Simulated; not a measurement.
# How the atoms sit in Li₂Se

Li₂Se in the cubic space group Fm3̄m, with a = 5.945 Å. The picture shows the structure after relaxing cell and atoms with PBEsol.

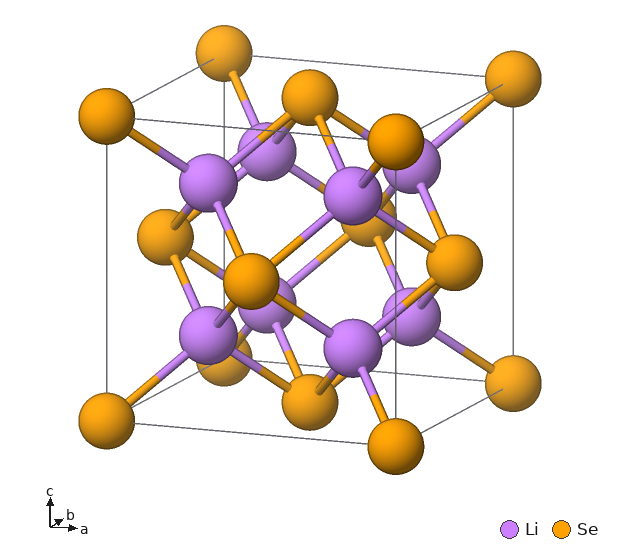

Thin lines mark the conventional cell.

Around each Li lie four Se, at the corners of a regular tetrahedron, 2.57 Å away. The LiSe₄ tetrahedra share edges and corners with one another. Each Se is bound to eight Li. The bonds link all atoms into one three-dimensional net.

With 4 formula units in a cell of 210.1 Å³ the density is 2.94 g/cm³.

Cost of the run (cell relaxation, PBEsol, Li2Se, 3 atoms, k-mesh 6×6×6, cutoff 1170.1 eV): 2.7 s of wall time on 4 threads of Arm Neoverse V2, shared host.
